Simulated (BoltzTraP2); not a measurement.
# BAs: the thermopower peaks and the band gap

BAs (space group F4̄3m, No. 216); a = 4.777 Å. Bands from the unnamed code with LDA, interpolated and summed by BoltzTraP2 with a constant relaxation time.

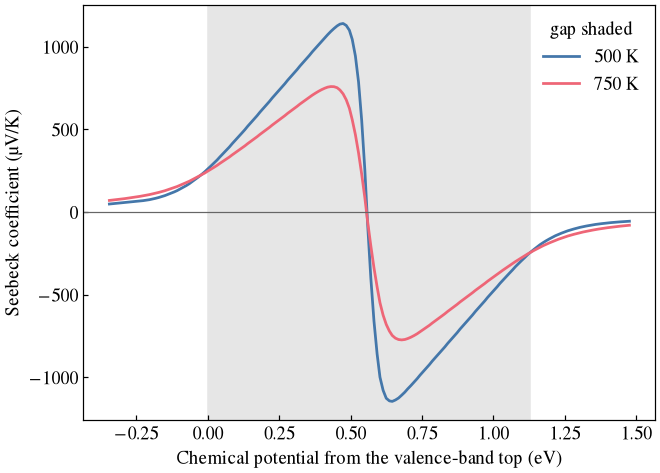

At 500 K S reaches 1141 µV/K on the hole side of the gap and −1146 µV/K on the electron side. It passes through zero at 0.56 eV, where the parts of holes and electrons cancel, close to the middle of the gap. The rule of Goldsmid and Sharp, E_g ≈ 2e|S|T at the largest |S|, gives 1.15 eV; the gap of these bands is 1.13 eV. LDA tends to make gaps too small, and the peaks with them. Spin–orbit coupling is left out; it would split the bands at the edges, which can change the curves for holes most.

Values given without a source come from calculations.

Wall times in the study that this comes from, which may hold more runs than are used here (LDA, BAs, 2 atoms), all on 4 threads of Intel Xeon Platinum 8488C (Sapphire Rapids), shared host:

| program | run | k-mesh | cutoff | dense mesh | wall time |
| --- | --- | --- | --- | --- | --- |
| unnamed code | SCF | 10×10×10 | 420 eV | – | 0.55 s |
| unnamed code | SCF, dense-mesh levels and bands, from a saved state | 10×10×10 | 420 eV | 24×24×24 | 2.2 s |
| BoltzTraP2 | BoltzTraP2 interpolation and integration | – | – | 24×24×24 | 8.7 s |
